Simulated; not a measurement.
# V_F in BaSnF6 (R-3), charge 0, part 2 of 2

One charge state (0) of a vacancy in BaSnF6 (R-3), run in a cell of 64 host atoms with 1 F taken out.

Plane-wave PAW DFT, LDA; relaxation and single points of a defect supercell.

So far: Starting point; Relaxing the atoms, LDA.

**2. Relaxing the atoms, LDA (continued)**

Level of this step: plane-wave PAW DFT, LDA; relaxation of all atoms of a defect supercell.

Step by step:

| step | energy less that of the first step (eV) | largest force component (eV/Å) |
| --- | --- | --- |
| 1 | 0.0000 | 1.7199 |
| 2 | -0.4958 | 0.7571 |
| 3 | -0.6900 | 0.4662 |
| 4 | -0.7352 | 0.0957 |
| 5 | -0.7398 | 0.0218 |
| 6 | -0.7401 | 0.0090 |

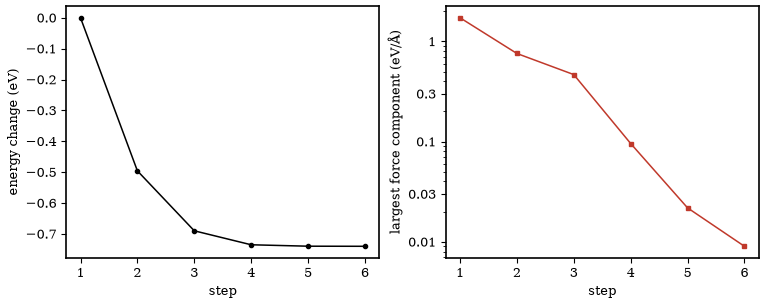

Energy and largest force along the relaxation.

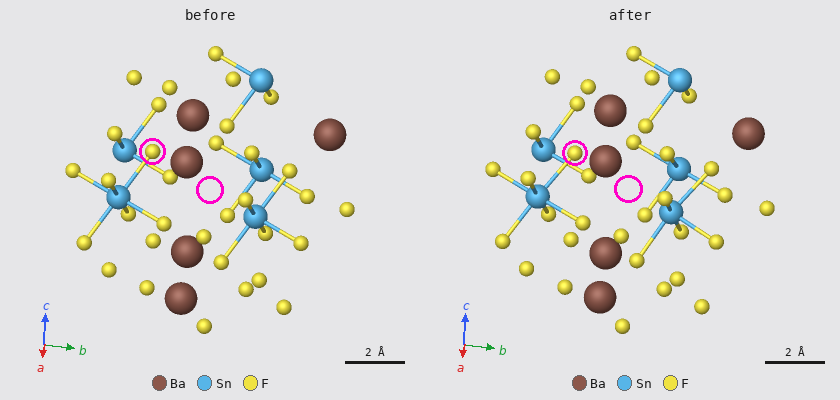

Before and after: the atoms that start within 5 Å of the centre. F38, which moves most, is ringed if it is among them. A ring with no atom in it marks the empty centre. Bonds to atoms that aren't drawn are left out.

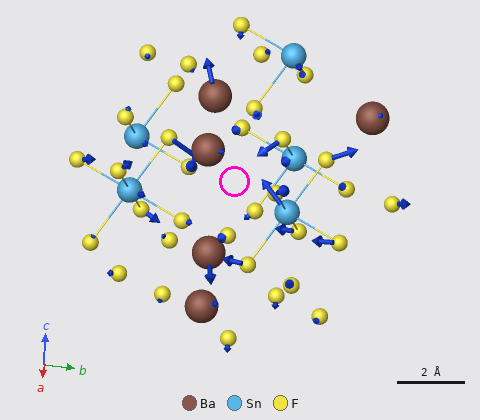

Displacements in the relaxation from the typed sites near the centre, exaggerated, the mean shift taken out; the longest in the cell stands for 0.20 Å. A ring marks the centre wherever it is empty. Bonds to atoms that aren't drawn are left out.

The atoms that moved most (Å, from the sites as typed, ahead of the random displacement, the mean shift of all atoms taken out):

| atom | dx | dy | dz | length |
| --- | --- | --- | --- | --- |
| F38 | -0.162 | 0.119 | -0.019 | 0.202 |
| Sn50 | 0.039 | -0.141 | -0.026 | 0.149 |
| F53 | -0.056 | 0.009 | 0.123 | 0.136 |
| F21 | 0.124 | 0.037 | -0.040 | 0.135 |
| Ba56 | -0.027 | -0.127 | -0.006 | 0.130 |
| F52 | 0.053 | 0.020 | 0.112 | 0.126 |
| F54 | 0.028 | -0.050 | -0.104 | 0.119 |
| F51 | 0.023 | -0.059 | -0.089 | 0.109 |

The largest force component ends at 0.0090 eV/Å, within the tolerance of 0.02 eV/Å. The energy fell by 0.74 eV, counted from the randomly displaced start.

Neighbours of the ideal centre at the end:

| atom | distance (Å) |
| --- | --- |
| Sn50 | 1.836 |
| F38 | 2.515 |
| F21 | 2.588 |
| F51 | 2.612 |
| F55 | 2.621 |
| F7 | 2.699 |
| Ba56 | 2.845 |
| F59 | 2.903 |
| F40 | 2.914 |
| Ba49 | 2.927 |
| F39 | 2.927 |

**3. Single point on the relaxed structure**

The relaxed structure is kept and the sampling changed to a 2×2×2 shifted mesh. This run also reports how far each state near the gap is spread, and the spin density at the nuclei.

The sampling is now a 2×2×2 shifted mesh.

Input file q0_M1.point/input.yaml:

```yaml
crystal:
  checkpoint: "../q0_M1.relax.run"
  host: checkpoint
basis:
  ecutwfc: 420
  xc_grid: 2
hamiltonian:
  xc: lda
kpoints:
  mp_grid: { grid: [2, 2, 2], shift: [0.5, 0.5, 0.5] }
magnetization:
  spin_polarized: true
  initial_magnetization: 1
  spin_locking: { lock_magnetization: hard }
scf:
  occupations: { method: fermi_dirac, width: 0.01 }
  max_iter: 60
output:
  forces: true
  eigenvalues: true
  charged_corrections:
    epsilon: [2.53, 2.53, 2.65]
    static_epsilon: [8.72, 8.72, 8.58]
    defect_position: [0.635119, 0.58194, 0.284689]
  eigenstates: { localisation: true }
  populations: true
  efg: {}
  band_densities: [{ bands: [v1, v1] }, { bands: [c1, c1] }]
  write_density: true
  write_potential: true
  volumetric_format: npy
checkpoint:
  write: "../q0_M1.point.run"
  compress: false
  write_wavefunctions: false
  write_every: 100000
```

Run with:

```
$ dft run input.yaml --threads 4 --pin off --max-ram 6594MiB --backend cpu --events-out ev --progress --plain --runs-dir out
```

Numbers of over 12 decimals in the logs are rounded to 6 here.

Log:

```text
[...]
crystal.checkpoint: the structure is that of <dir>, a `relax` run, at its step 6: its result, under lda at a charge of 0 e; 63 atoms read, 0 with a starting moment; no density is read with it (checkpoint.read); crystal.structure_sha256 for this input is
Sn, Ba: output.efg is read without spin–orbit coupling, which moves field gradients at and beside such atoms by some per cent and up to a factor of two; PAW files take it under magnetization.noncollinear and magnetization.spin_orbit
[...]
Crystal: 63 atoms, lattice volume = 867.372 Å³
Basis set: ecut = 420 eV, 16907 PW (Γ), exchange–correlation on 144×144×144 points (8 copies of the dense FFT grid, shifted against one another)
Bands: 324, of which v1, the nominal top of the filled ones, is band 261 counted from 1 (260 counted from 0)
Symmetry: 1 space group operations
[...]
k-points: 4 of 8 (time reversal used)
[...]
Starting moments: Σ|m| = 1 μB on 63 of 63 sites
[...]
SCF iter   1: F=—  HF=-130681.003507 eV  |F-HF|=—  |Δ(HF+E_count)|=         —  Δρ=5.78e-2 (↑5.74e-2 ↓5.78e-2)  dr2=1.04e2  dr2_m=1.79e-1  M=1.000 μB ∫|m|=1.088 μB  β_m=0.30  ethr=3.10e-3  ⟨swp⟩=10.6  Hψ=15190  notcnv=0  defer=379
[...]
SCF iter  12: F=-130642.436696 eV  HF=-130642.436696 eV  |F-HF|=9.15e-9  |Δ(HF+E_count)|=   1.01e-7  Δρ=7.38e-7 (↑6.89e-7 ↓7.38e-7)  dr2=2.27e-8  dr2_m=5.15e-11  M=1.000 μB ∫|m|=1.062 μB  ethr=1.92e-11  ⟨swp⟩=26.8  Hψ=29185  notcnv=0
SCF 1 converged in 12 iterations: F = -130642.436696 eV  dr2 = 2.27e-8
[...]
SCF converged after 12 iterations
[...]
Magnetization: 1.0000 μB (261.0000 up, 260.0000 down)
Absolute magnetization: 1.0362 μB (∫|ρ↑−ρ↓|, with the PAW one-centre terms)
[...]
Per-site moments (μB) at R_I (Å): [(0.000151036, 1.115435), (9.627480758646072e-5, 0.808763), (8.229292393637053e-5, 0.814391), [... 60 left out ...]
Free energy (F): -130642.436696 eV
[...]
Internal energy: -130642.436696 eV  (E = F + TS)
E sigma→0 (E₀):  -130642.436696 eV
Fermi energy:    7.652799 (↑ 8.473264, ↓ 5.980636) eV
[...]
--- Forces (eV/Å), atoms counted from 1 ---
  atom   1  Ba    -0.00010415    -0.01040279    -0.00304476
  atom   2  Sn     0.00036496     0.00100355     0.00403105
  [... 4 atoms left out ...]
  atom   7  F     -0.00178504     0.00343130    -0.00077480
  [... 13 atoms left out ...]
  atom  21  F     -0.01233572    -0.01333955     0.00270729
  [... 16 atoms left out ...]
  atom  38  F      0.00185963    -0.01247764     0.00692150
  [... 1 atom left out ...]
  atom  40  F     -0.00755188     0.00128738    -0.01162765
  [... 8 atoms left out ...]
  atom  49  Ba     0.00337890    -0.00857766     0.02594221
  atom  50  Sn     0.02282354    -0.06452617    -0.05429328
  atom  51  F      0.03974327     0.05560587    -0.03912474
  [... 3 atoms left out ...]
  atom  55  F     -0.05624042     0.03098252    -0.04126895
  atom  56  Ba     0.00253956     0.02712209     0.00192397
  [... 2 atoms left out ...]
  atom  59  F      0.01209540    -0.01137819     0.00866253
  [... 4 atoms left out ...]
  max |Σ_I F_I| component: 2.67e-5 eV/Å
--- PAW observables at the nuclei: V_zz in 10²¹ V/m², potentials from the cell's mean, atoms counted from 1 ---
  [... 12 lines on atoms farther from the defect left out ...]
  atom   7  F  V_zz =   +11.330962   η = 0.3320   by run symmetry: allowed
            electrostatic potential = -739.177559 V   contact ρ = 3085.558949 e/Å³   contact ρ_s (e/Å³): all electrons +0.014903, valence +0.016071
  [... 26 lines on atoms farther from the defect left out ...]
  atom  21  F  V_zz =   +11.116982   η = 0.2154   by run symmetry: allowed
[...]
atom  38  F  V_zz =   +10.457128   η = 0.2306   by run symmetry: allowed
[...]
atom  40  F  V_zz =   +10.879861   η = 0.3664   by run symmetry: allowed
[...]
atom  49  Ba V_zz =    +8.773260   η = 0.3333   by run symmetry: allowed
[...]
atom  50  Sn V_zz =    -5.367665   η = 0.8676   by run symmetry: allowed
[...]
atom  51  F  V_zz =    +9.094898   η = 0.3985   by run symmetry: allowed
[...]
atom  55  F  V_zz =    +9.260561   η = 0.4676   by run symmetry: allowed
[...]
atom  56  Ba V_zz =    -6.567180   η = 0.3651   by run symmetry: allowed
[...]
atom  59  F  V_zz =   +11.054797   η = 0.3059   by run symmetry: allowed
[...]
--- Band table (eV; the first three rows and the last of 8) ---
[...]
[... further k-points left out ...]
--- Löwdin populations: 63 sites ---
  site symbol       q [e]    m [muB]
     0     Ba      8.1863     0.0021
     1     Sn     12.0865     0.0001
  [... 4 atoms left out ...]
     6      F      7.5610     0.0006
  [... 13 atoms left out ...]
    20      F      7.5593     0.0047
  [... 16 atoms left out ...]
    37      F      7.5657     0.0023
  [... 1 atom left out ...]
    39      F      7.5587     0.0008
  [... 8 atoms left out ...]
    48     Ba      8.1931     0.0148
    49     Sn     12.5660     0.5655
    50      F      7.5713     0.0859
  [... 3 atoms left out ...]
    54      F      7.5712     0.0835
    55     Ba      8.1859     0.0110
  [... 2 atoms left out ...]
    58      F      7.5548     0.0040
  [... 4 atoms left out ...]
  spilling = 0.005768 (of n_electrons = 521.000000)
--- Band densities, each state counted as filled ---
  window                                       electrons  max residual (eV)  cut levels
  bands: [v1, v1]                    1.000000 + 1.000000             1.1e-4           0
  bands: [c1, c1]                    1.000000 + 1.000000             2.0e-4           0
```

Elapsed: 4.9 min, on 4 threads of Arm Neoverse V1, shared host; peak memory 5.3 GiB; 19 min of CPU time.

Reading the cycles: dr2 is the Hartree energy of the density residual (eV), the measure of convergence; HF is the Harris–Foulkes estimate of the energy, which meets the free energy F at convergence.

Under LDA at a 2×2×2 shifted mesh the largest force component on this structure is 0.06 eV/Å.

From eigenstates.tsv, first k-point; energies on the run's zero. The participation number counts the atoms that a state is spread over, of 63; bands count from 0.

| spin | band | energy (eV) | occupation | participation | largest share on | share |
| --- | --- | --- | --- | --- | --- | --- |
| down | 254 | 3.691 | 1.00 | 28.1 | F24 | 0.09 |
| down | 255 | 3.762 | 1.00 | 9.7 | F51 | 0.25 |
| down | 256 | 3.810 | 1.00 | 8.5 | F54 | 0.25 |
| down | 257 | 3.836 | 1.00 | 7.6 | F52 | 0.27 |
| down | 258 | 3.868 | 1.00 | 7.5 | F53 | 0.27 |
| down | 259 | 3.983 | 1.00 | 5.8 | F55 | 0.31 |
| down | 260 | 7.981 | 0.00 | 4.4 | Sn50 | 0.43 |
| down | 261 | 9.729 | 0.00 | 42.4 | Sn2 | 0.06 |
| down | 262 | 10.072 | 0.00 | 24.6 | Sn57 | 0.10 |
| down | 263 | 10.091 | 0.00 | 25.4 | Sn18 | 0.11 |
| down | 264 | 10.206 | 0.00 | 15.1 | Sn10 | 0.19 |
| up | 255 | 3.719 | 1.00 | 13.6 | F51 | 0.18 |
| up | 256 | 3.763 | 1.00 | 8.0 | F52 | 0.25 |
| up | 257 | 3.785 | 1.00 | 6.4 | F54 | 0.33 |
| up | 258 | 3.818 | 1.00 | 8.6 | F53 | 0.23 |
| up | 259 | 3.914 | 1.00 | 6.9 | F55 | 0.27 |
| up | 260 | 7.330 | 1.00 | 4.2 | Sn50 | 0.44 |
| up | 261 | 9.720 | 0.00 | 42.4 | Sn2 | 0.06 |
| up | 262 | 10.067 | 0.00 | 24.6 | Sn57 | 0.10 |
| up | 263 | 10.086 | 0.00 | 25.1 | Sn18 | 0.11 |
| up | 264 | 10.203 | 0.00 | 15.1 | Sn10 | 0.19 |
| up | 265 | 10.264 | 0.00 | 25.5 | Sn2 | 0.10 |

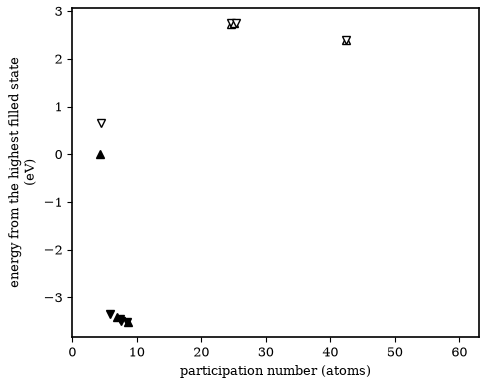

States next to the filling edge at the first k-point: energy against spread. Filled marks are occupied, open marks empty; triangles up and down are the spins.

Under LDA at the first k-point of a 2×2×2 shifted mesh, the highest filled state is spin up, spread over 4 of 63 atoms, and the lowest empty one, 0.65 eV above it, is spin down, spread over 4 of 63 atoms.

Löwdin populations of the atoms near the centre, and their excess over far atoms of the same element, which can also hold differences between inequivalent host sites (the log counts sites from 0):

| atom | distance from the centre (Å) | electrons | excess |
| --- | --- | --- | --- |
| Sn50 | 1.84 | 12.566 | 0.477 |
| F38 | 2.51 | 7.566 | 0.008 |
| F21 | 2.59 | 7.559 | 0.002 |
| F51 | 2.61 | 7.571 | 0.014 |
| F55 | 2.62 | 7.571 | 0.014 |
| F7 | 2.70 | 7.561 | 0.003 |
| Ba56 | 2.84 | 8.186 | -0.001 |
| F59 | 2.90 | 7.555 | -0.003 |

The largest moments in the atoms' spheres: Sn50 0.10, F51 0.09, F55 0.09, F52 0.08, F53 0.08, F54 0.01 μB.

Contact couplings A = (2/3) μ0 ge μB gN μN ρs / (2S h), for each element's most abundant magnetic isotope:

| atom | isotope | distance from the centre (Å) | contact spin density (e/Å³) | A (MHz) |
| --- | --- | --- | --- | --- |
| Sn50 | 119Sn | 1.84 | 66.8 | -16580.4 |
| F55 | 19F | 2.62 | 0.667 | 415.8 |
| F51 | 19F | 2.61 | 0.647 | 403.2 |
| F53 | 19F | 3.03 | 0.595 | 371.0 |
| F52 | 19F | 3.02 | 0.574 | 357.7 |
| F21 | 19F | 2.59 | 0.107 | 66.7 |
| Sn18 | 119Sn | 4.17 | 0.225 | -56.0 |
| F59 | 19F | 2.90 | 0.0855 | 53.3 |
| Sn57 | 119Sn | 4.51 | 0.193 | -47.9 |
| F54 | 19F | 3.82 | 0.0666 | 41.5 |

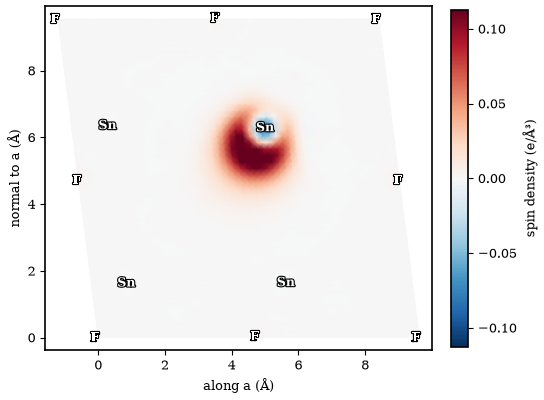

Spin density in the ab plane at fractional z = 0.283, through the centre, with atoms of Sn and F within 0.45 Å of it.

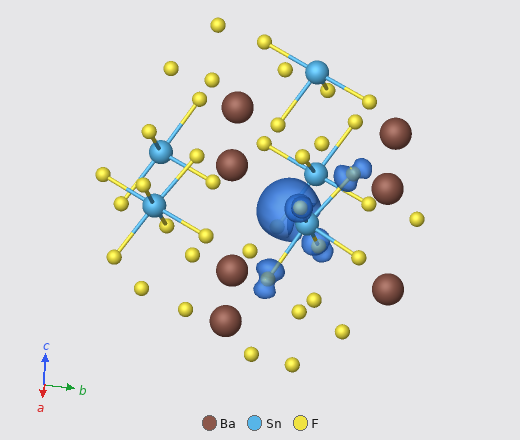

Surfaces of spin density = ±0.056 e/Å³, which hold about 50 % of the integral of its size. The two colours are the two signs. Atoms within 5.5 Å of the centre are drawn.

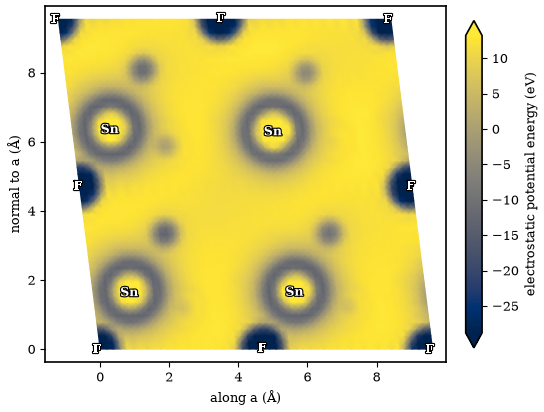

Electrostatic potential energy in the ab plane at fractional z = 0.283, through the centre, with atoms of Sn and F within 0.45 Å of it. With pseudopotentials it is smooth inside the atoms' cores, unlike the true potential.

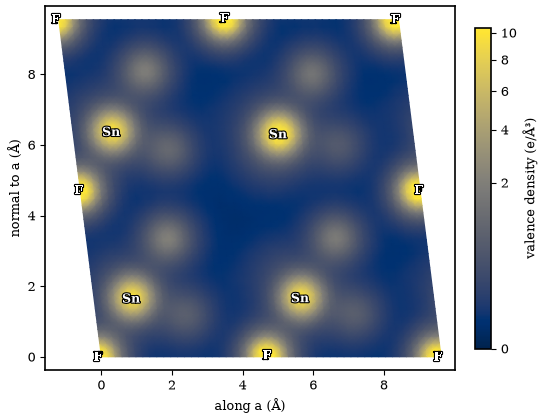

Valence density in the ab plane at fractional z = 0.283, through the centre, with atoms of Sn and F within 0.45 Å of it. It is the smooth field of the valence electrons, not physical close to the nuclei. The colour scale is stretched toward low values.

**4. What came out**

```json
{
  "charge": "0",
  "total moment": "1.00 μB, locked in the input",
  "energy gained in the first finished relaxation of this state as set up": "0.74 eV, from the randomly displaced start",
  "largest displacement from the ideal sites": "0.20 Å",
  "atoms nearest to the centre": "Sn 1.84, F 2.51, F 2.59, F 2.61, F 2.62, F 2.70 Å",
  "highest filled state at the first k-point": "spin up, spread over 4 of 63 atoms",
  "lowest empty state at the first k-point": "0.65 eV above it, spin down, spread over 4 of 63 atoms",
  "largest contact hyperfine coupling": "-16580 MHz (119Sn, Sn50)"
}
```

**Reading.** At charge 0 the cell relaxes by 0.74 eV from its start (a figure that depends in part on that start) in its first finished relaxation; after the last one (LDA) atoms stand up to 0.20 Å from the ideal sites; at the first k-point the highest filled state is spread over 4 of 63 atoms and the lowest empty one lies 0.65 eV above it. place-levels (LDA) holds charge 0 at 1 μB, and puts (+1/0) at 3.94 eV and (0/−1) at 4.01 eV above the valence top, with a gap of 5.42 eV. The energy fell by 0.740 eV from the randomly displaced start; against the sites as typed, F38 ends farthest off, by 0.20 Å, once the mean shift is taken out. Keep in mind: LDA makes the gap too small and tends to spread out bound carriers; spin–orbit coupling, which can matter with heavy atoms, is left out.

[Logs are printed without paths, hosts, clocks, repeated set-up lines and the standing remarks that a program may print on its own settings, such as how far it seeks lower states.]

[Hosts, paths, dates, database ids (printed as entryN), source tags and the programs' standing remarks are cut or masked in the printed files.]

[A defect's name tells the site on which it was built; relaxed atoms can leave that site.]

[For some hosts the program warned that the k-mesh of the response run may be too coarse for force constants and the static dielectric constant; such warnings are not shown here.]
